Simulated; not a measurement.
**PbO (Massicot): the gap up the ladder of methods**

Aim: the gap of PbO (Massicot) at several levels of theory on one structure, with the time that each takes.

Calculated with an electronic-structure code; density functionals, hybrids and G0W0, plane waves, PAW.

**Experimental background.**

- Gap 2.5 eV: literature experimental band gap; bulk crystal (literature value for beta-PbO) (quoted in “X-ray spectroscopic study of amorphous and polycrystalline PbO films, α-PbO, and β-PbO for direct conversion imaging”, 2017, pmc:5640621).

Report form: the programs' logs are mostly left out.

In doubt: masses and optical values from hybrid runs of this build are listed as unsure (steps 8, 9), which bears on the screening that GW takes from such a start.

## Step 1: Set-up

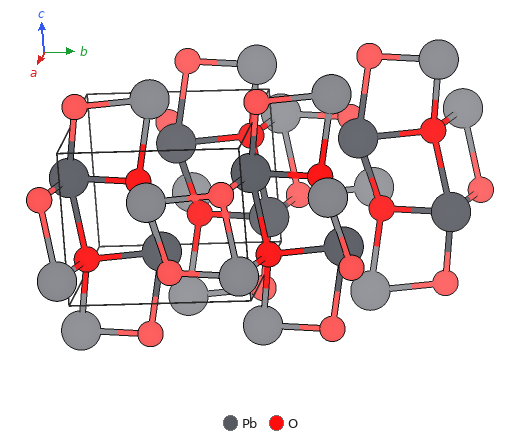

The cell as given, slightly off an axis (lead dark grey, oxygen red). 1×2×1 cells are drawn. Some periodic images of atoms are drawn too.

Structure file:

```cif
data_structure
_symmetry_space_group_name_H-M 'P 1'
_symmetry_Int_Tables_number 1
_cell_length_a 5.8931
_cell_length_b 5.4904
_cell_length_c 4.7528
_cell_angle_alpha 90.000
_cell_angle_beta 90.000
_cell_angle_gamma 90.000
_cell_volume 153.78
loop_
_atom_site_label
_atom_site_type_symbol
_atom_site_fract_x
_atom_site_fract_y
_atom_site_fract_z
_atom_site_occupancy
Pb1 Pb 0.22970 0.98840 0.25000 1
Pb2 Pb 0.77030 0.01160 0.75000 1
Pb3 Pb 0.22970 0.51160 0.75000 1
Pb4 Pb 0.77030 0.48840 0.25000 1
O5 O 0.86530 0.09170 0.25000 1
O6 O 0.13470 0.90830 0.75000 1
O7 O 0.86530 0.40830 0.75000 1
O8 O 0.13470 0.59170 0.25000 1
```

The cell and positions come from the Crystallography Open Database and are kept as given unless a step says otherwise. Spin-orbit coupling is left out unless a step names it.

The logs state that the PAW files were generated under PBE.

## Step 2: LDA on the 4×4×6 mesh

This step: DFT, LDA, plane waves, PAW; PAW set soft_1.

File input.yaml:

```yaml
crystal:
  lattice:
    - [5.8931, 0.0, 0.0]
    - [0.0, 5.4904, 0.0]
    - [0.0, 0.0, 4.7528]
  atoms:
    - { symbol: Pb, position: [0.2297, 0.9884, 0.25] }
    - { symbol: Pb, position: [0.7703, 0.0116, 0.75] }
    - { symbol: Pb, position: [0.2297, 0.5116, 0.75] }
    - { symbol: Pb, position: [0.7703, 0.4884, 0.25] }
    - { symbol: O, position: [0.8653, 0.0917, 0.25] }
    - { symbol: O, position: [0.1347, 0.9083, 0.75] }
    - { symbol: O, position: [0.8653, 0.4083, 0.75] }
    - { symbol: O, position: [0.1347, 0.5917, 0.25] }
kpoints:
  mp_grid: { grid: [4, 4, 6] }
  band_path:
    path:
      - [0.0, 0.0, 0.0]
      - [0.5, 0.0, 0.0]
      - [0.5, 0.5, 0.0]
      - [0.0, 0.5, 0.0]
      - [0.0, 0.0, 0.5]
      - [0.5, 0.0, 0.5]
      - [0.5, 0.5, 0.5]
      - [0.0, 0.5, 0.5]
      - [0.5, 0.5, 0.35]
    npoints: 1
hamiltonian:
  xc: lda
  pseudopotentials: { kind: paw, paw: { folder: soft_1 }, xc_functional: pbe }
scf:
  occupations: { method: fixed }
  n_extra_bands: 6
output:
  eigenvalues: true
  forces: true
  stress: true
  write_density: true
  write_potential: true
  elf: true
  volumetric_format: npy
```

On the command line:

```sh
> dft run input.yaml --threads 2 --pin off --max-ram 92160MiB --backend cuda --events-out ev --progress --plain --runs-dir out --devices 1 --max-vram 13GiB
```

It took 5.8 s on 1 × NVIDIA H100 80GB HBM3 (shared by 6 runs) with 2 threads of AMD EPYC 7R13 (Zen 3), shared host; peak memory 0.98 GiB.

Numbers from this step:

- pressure: -2.356 GPa
- gap: 2.059 eV
- valence top at: X
- conduction bottom at: k = (0.500, 0.500, 0.350)
- least direct gap: 2.331 eV

Over mesh and listed points the gap is 2.059 eV, from k = (0.500, 0.000, 0.000) to k = (0.500, 0.500, 0.350). The least direct gap found is 2.331 eV, at k = (0.500, 0.500, 0.350). On the 4×4×6 mesh alone the same run gives 2.072 eV, so that mesh misses an edge of LDA: 2.072 − 2.059 = +0.013 eV.

## Step 3: r2SCAN on the 4×4×6 mesh

Levels along a band path and on the mesh show where this functional puts the band edges.

This step: DFT, r2SCAN, plane waves, PAW; PAW set soft_1.

input.yaml, the sections that differ from step 2:

```yaml
kpoints:
  mp_grid: { grid: [4, 4, 6] }
  band_path:
    path:
      - [[0.0, 0.0, 0.0], [0.5, 0.0, 0.0], [0.5, 0.5, 0.0], [0.0, 0.5, 0.0], [0.0, 0.0, 0.0], [0.0, 0.0, 0.5], [0.5, 0.0, 0.5], [0.5, 0.5, 0.5], [0.0, 0.5, 0.5], [0.0, 0.0, 0.5]]
      - [[0.5, 0.0, 0.0], [0.5, 0.0, 0.5]]
      - [[0.0, 0.5, 0.0], [0.0, 0.5, 0.5]]
      - [[0.5, 0.5, 0.0], [0.5, 0.5, 0.5]]
    npoints: 10
hamiltonian:
  xc: r2scan
  pseudopotentials: { kind: paw, paw: { folder: soft_1 } }
scf:
  occupations: { method: fermi_dirac, width: 0.02 }
  n_extra_bands: 6
# crystal, output: as in step 2
```

The job ended after 15 s (1 × NVIDIA H100 80GB HBM3 (shared by 6 runs) with 2 threads; peak memory 1.3 GiB; 12 s of CPU time).

This step gave:

```
pressure             : 1.297 GPa
filled bands         : 40
gap                  : 2.510 eV
valence top at       : Γ
conduction bottom at : k = (0.500, 0.500, 0.350)
least direct gap     : 2.798 eV
```

Over mesh and path the gap is 2.510 eV, from k = Γ to k = (0.500, 0.500, 0.350). The least direct gap found is 2.798 eV, at k = (0.500, 0.500, 0.350). On the 4×4×6 mesh alone the same run gives 2.525 eV, so that mesh misses an edge of r2SCAN: 2.525 − 2.510 = +0.015 eV. r2SCAN against LDA: 2.510 − 2.059 = +0.451 eV. The runs also differ in plane-wave cutoff (420 eV and 500 eV), and the valence top lies at another k point, so how much of this comes from the functional alone is not known.

## Step 4: r2SCAN+SOC on the 4×4×6 mesh

This run has two-component orbitals with spin-orbit coupling.

This step: DFT, r2SCAN with spin-orbit coupling, plane waves, PAW; PAW set soft_1.

File input.yaml:

```yaml
crystal:
  lattice:
    - [5.8931, 0.0, 0.0]
    - [0.0, 5.4904, 0.0]
    - [0.0, 0.0, 4.7528]
  atoms:
    - { symbol: Pb, position: [0.2297, 0.9884, 0.25] }
    - { symbol: Pb, position: [0.7703, 0.0116, 0.75] }
    - { symbol: Pb, position: [0.2297, 0.5116, 0.75] }
    - { symbol: Pb, position: [0.7703, 0.4884, 0.25] }
    - { symbol: O, position: [0.8653, 0.0917, 0.25] }
    - { symbol: O, position: [0.1347, 0.9083, 0.75] }
    - { symbol: O, position: [0.8653, 0.4083, 0.75] }
    - { symbol: O, position: [0.1347, 0.5917, 0.25] }
kpoints:
  mp_grid: { grid: [4, 4, 6] }
  band_path:
    path:
      - [0.0, 0.0, 0.0]
      - [0.5, 0.0, 0.0]
      - [0.5, 0.5, 0.0]
      - [0.0, 0.5, 0.0]
      - [0.0, 0.0, 0.5]
      - [0.5, 0.0, 0.5]
      - [0.5, 0.5, 0.5]
      - [0.0, 0.5, 0.5]
      - [0.5, 0.5, 0.35]
    npoints: 1
hamiltonian:
  xc: r2scan
  pseudopotentials: { kind: paw_fr, paw: { folder: soft_1 } }
scf:
  occupations: { method: fixed }
  n_extra_bands: 12
magnetization:
  noncollinear: true
  spin_orbit: true
output:
  eigenvalues: true
  forces: true
  stress: true
```

Run time: 19 s. Hardware: 1 × NVIDIA H100 80GB HBM3 (shared by 6 runs) with 2 threads; peak memory 1.3 GiB; 18 s of CPU time.

Numbers from this step:

| Property | Result |
| --- | --- |
| pressure | 1.027 GPa |
| gap | 2.386 eV |
| valence top at | Γ |
| conduction bottom at | k = (-0.500, -0.500, 0.333) |
| least direct gap | 2.675 eV |

Over mesh and listed points the gap is 2.386 eV, from k = Γ to k = (-0.500, -0.500, 0.333). The least direct gap found is 2.675 eV, at k = (-0.500, -0.500, 0.333). r2SCAN+SOC against r2SCAN: 2.386 − 2.510 = −0.124 eV. Mesh, set of files and cutoff are the same, but the conduction bottom lies at another k point, so this need not be the shift of one pair of states. The spin-orbit run sees mesh and listed points alone, so its gap is an upper bound: the coupling can move an edge off these points, and the change over the zone, its sign included where it is small, is not known.

## Step 5: HSE06 on the 4×4×4 mesh

HSE06 mixes in a quarter of exact exchange at short range.

This step: DFT, HSE06, plane waves, PAW; PAW set soft_1.

input.yaml, as its differences from that of step 4:

```diff
@@ -15,3 +15,3 @@
 kpoints:
-  mp_grid: { grid: [4, 4, 6] }
+  mp_grid: { grid: [4, 4, 4] }
   band_path:
@@ -29,13 +29,8 @@
 hamiltonian:
-  xc: r2scan
-  pseudopotentials: { kind: paw_fr, paw: { folder: soft_1 } }
+  xc: hse06
+  pseudopotentials: { kind: paw, paw: { folder: soft_1 } }
 scf:
   occupations: { method: fixed }
-  n_extra_bands: 12
-magnetization:
-  noncollinear: true
-  spin_orbit: true
+  n_extra_bands: 6
 output:
   eigenvalues: true
-  forces: true
-  stress: true
```

It took 51 s on 1 × NVIDIA H100 80GB HBM3 (shared by 6 runs) with 2 threads; peak memory 1.8 GiB; 65 s of CPU time.

Numbers from this step:

```
gap                     : 3.006 eV
valence top at          : Γ
conduction bottom at    : k = (0.500, 0.500, 0.350)
least direct gap        : 3.312 eV
exact-exchange fraction : 0.25
```

Over mesh and listed points the gap is 3.006 eV, from k = Γ to k = (0.500, 0.500, 0.350). The least direct gap found is 3.312 eV, at k = (0.500, 0.500, 0.350). On the 4×4×4 mesh alone the same run gives 3.310 eV, so that mesh misses an edge of HSE06: 3.310 − 3.006 = +0.304 eV. HSE06 against LDA: 3.006 − 2.059 = +0.947 eV. The runs also differ in mesh (4×4×6 and 4×4×4), and the valence top lies at another k point, so how much of this comes from the functional alone is not known.

## Step 6: PBE0 on the 4×4×4 mesh

PBE0 mixes in a quarter of exact exchange at all distances.

This step: DFT, PBE0, plane waves, PAW; PAW set soft_1.

input.yaml, as its differences from that of step 5:

```diff
@@ -29,3 +29,3 @@
 hamiltonian:
-  xc: hse06
+  xc: pbe0
   pseudopotentials: { kind: paw, paw: { folder: soft_1 } }
```

It took 52 s on 1 × NVIDIA H100 80GB HBM3 (shared by 6 runs) with 2 threads; peak memory 1.8 GiB.

This step gave:

| Item | Value |
| --- | --- |
| gap | 3.672 eV |
| valence top at | Γ |
| conduction bottom at | k = (0.500, 0.500, 0.350) |
| least direct gap | 3.958 eV |
| exact-exchange fraction | 0.25 |

Over mesh and listed points the gap is 3.672 eV, from k = Γ to k = (0.500, 0.500, 0.350). The least direct gap found is 3.958 eV, at k = (0.500, 0.500, 0.350). On the 4×4×4 mesh alone the same run gives 3.993 eV, so that mesh misses an edge of PBE0: 3.993 − 3.672 = +0.321 eV. PBE0 against HSE06: 3.672 − 3.006 = +0.666 eV, with the same mesh, files and cutoff, and both edges at the same k points.

## Step 7: G0W0@r2SCAN, 4×4×4 mesh, 987 empty bands, screening to 200 eV, PAW set soft_1 files

G0W0 replaces the xc potential by a self-energy built once from the orbitals of the start. Levels are corrected in the window of bands that the input names, at points of the mesh.

This step: G0W0 on r2SCAN, plane waves, PAW; PAW set soft_1.

input.yaml, as its differences from that of step 6:

```diff
@@ -16,16 +16,4 @@
   mp_grid: { grid: [4, 4, 4] }
-  band_path:
-    path:
-      - [0.0, 0.0, 0.0]
-      - [0.5, 0.0, 0.0]
-      - [0.5, 0.5, 0.0]
-      - [0.0, 0.5, 0.0]
-      - [0.0, 0.0, 0.5]
-      - [0.5, 0.0, 0.5]
-      - [0.5, 0.5, 0.5]
-      - [0.0, 0.5, 0.5]
-      - [0.5, 0.5, 0.35]
-    npoints: 1
 hamiltonian:
-  xc: pbe0
+  xc: r2scan
   pseudopotentials: { kind: paw, paw: { folder: soft_1 } }
@@ -33,4 +21,7 @@
   occupations: { method: fixed }
-  n_extra_bands: 6
-output:
-  eigenvalues: true
+gw:
+  n_empty_bands: 987
+  ecut_chi: 200.0
+  qp_bands: [v2, c2]
+  qp_kpoints: band_edges
+  screening: { model: contour_deformation }
```

Wall time 4.2 min (1 × NVIDIA H100 80GB HBM3 (shared by 6 runs) with 2 threads); peak memory 6.5 GiB; 7.2 min of CPU time.

This step gave:

```
bands summed                                    : 1027
RPA ε∞ on this mesh (eigenvalues)               : 5.274, 5.465, 5.728
plane waves in the screening matrix             : 983
G0W0 gap over the corrected points              : 3.326 eV
k of the valence top                            : 0, 0, 0
k of the conduction bottom                      : -0.5, -0.5, 0.25
starting gap on the mesh                        : 2.805 eV
Z at the valence top                            : 0.7481
Z at the conduction bottom                      : 0.8120
least direct G0W0 gap over the corrected points : 3.655 eV
```

Over 24 of 27 irreducible mesh points the G0W0 gap is 3.326 eV, from k = Γ to k = (-0.500, -0.500, 0.250). The r2SCAN gap of this run on the mesh is 2.805 eV. The two states that bound the G0W0 gap lie that far apart at the start, so the correction of the gap is 3.326 − 2.805 = +0.521 eV.

## Step 8: G0W0@HSE06, 4×4×4 mesh, 459 empty bands, screening to 120 eV, PAW set soft_1 files

This step: G0W0 on HSE06, plane waves, PAW; PAW set soft_1.

input.yaml, as its differences from that of step 7:

```diff
@@ -17,3 +17,3 @@
 hamiltonian:
-  xc: r2scan
+  xc: hse06
   pseudopotentials: { kind: paw, paw: { folder: soft_1 } }
@@ -22,4 +22,4 @@
 gw:
-  n_empty_bands: 987
-  ecut_chi: 200.0
+  n_empty_bands: 459
+  ecut_chi: 120
   qp_bands: [v2, c2]
```

Wall time 3.5 min (1 × NVIDIA H100 80GB HBM3 (shared by 6 runs) with 2 threads); peak memory 3.2 GiB.

Numbers from this step:

```yaml
bands_summed: 499
rpa_eps_infinity_on_this_mesh_eigenvalues: 4.787, 4.917, 5.131
plane_waves_in_the_screening_matrix: 463
g0w0_gap_over_the_corrected_points: 3.413 eV
k_of_the_valence_top: 0, 0, 0
k_of_the_conduction_bottom: -0.5, -0.5, 0.25
starting_gap_on_the_mesh: 3.310 eV
z_at_the_valence_top: 0.7731
z_at_the_conduction_bottom: 0.8271
least_direct_g0w0_gap_over_the_corrected_points: 3.821 eV
```

Over 26 of 27 irreducible mesh points the G0W0 gap is 3.413 eV, from k = Γ to k = (-0.500, -0.500, 0.250). The HSE06 gap of this run on the mesh is 3.310 eV. The two states that bound the G0W0 gap lie that far apart at the start, so the correction of the gap is 3.413 − 3.310 = +0.103 eV. G0W0@HSE06 against G0W0@r2SCAN with 499 bands (a further run, in the table below): 3.413 − 3.178 = +0.235 eV. The runs also differ in plane-wave cutoff (500 eV and 420 eV), so how much of this comes from the start alone is not known.

## Step 9: G0W0@PBE0, 4×4×4 mesh, 459 empty bands, screening to 120 eV, PAW set soft_1 files

This step: G0W0 on PBE0, plane waves, PAW; PAW set soft_1.

input.yaml, as its differences from that of step 8:

```diff
@@ -17,3 +17,3 @@
 hamiltonian:
-  xc: hse06
+  xc: pbe0
   pseudopotentials: { kind: paw, paw: { folder: soft_1 } }
```

Elapsed: 3.9 min, on 1 × NVIDIA H100 80GB HBM3 (shared by 6 runs) with 2 threads; peak memory 3.2 GiB.

This step gave:

```
bands summed                                    : 499
RPA ε∞ on this mesh (eigenvalues)               : 4.398, 4.529, 4.711
plane waves in the screening matrix             : 463
G0W0 gap over the corrected points              : 3.604 eV
k of the valence top                            : 0, 0, 0
k of the conduction bottom                      : -0.5, -0.5, 0.25
starting gap on the mesh                        : 3.993 eV
Z at the valence top                            : 0.7875
Z at the conduction bottom                      : 0.8386
least direct G0W0 gap over the corrected points : 4.021 eV
```

Over 26 of 27 irreducible mesh points the G0W0 gap is 3.604 eV, from k = Γ to k = (-0.500, -0.500, 0.250). The PBE0 gap of this run on the mesh is 3.993 eV. The two states that bound the G0W0 gap lie that far apart at the start, so the correction of the gap is 3.604 − 3.993 = −0.389 eV. G0W0@PBE0 against G0W0@HSE06 with 499 bands: 3.604 − 3.413 = +0.191 eV, with the same mesh, files and cutoffs, and both edges at the same k points.

(Continued in part 2 of 2.)

[Paths, hosts, dates, memory and timing lines, banners, echoed tables and standing remarks are left out of the program output.]

[Logs are printed without paths, hosts, clocks, repeated set-up lines and the standing remarks that a program may print on its own settings, such as how far it seeks lower states.]

[Runs of the session that timed out or met a known fault of the program may be left out.]

[Cells called generated may have been cut or substituted from an entry of the Crystallography Open Database or the Materials Project.]

[Hosts, paths, dates, database ids (printed as entryN), source tags and the programs' standing remarks are cut or masked in the printed files.]

[Where an RPA ε∞ is given, it is that of the G0W0 mesh and is not shown converged in it. Names of k-points follow the symmetry that the program found, which can be lower than the space group named. Band edges on a path are those of the sampled points; other points can move an edge, and change direct to indirect where valleys lie close.]

[Hybrid gaps are those of their k-mesh and are not shown converged in it.]
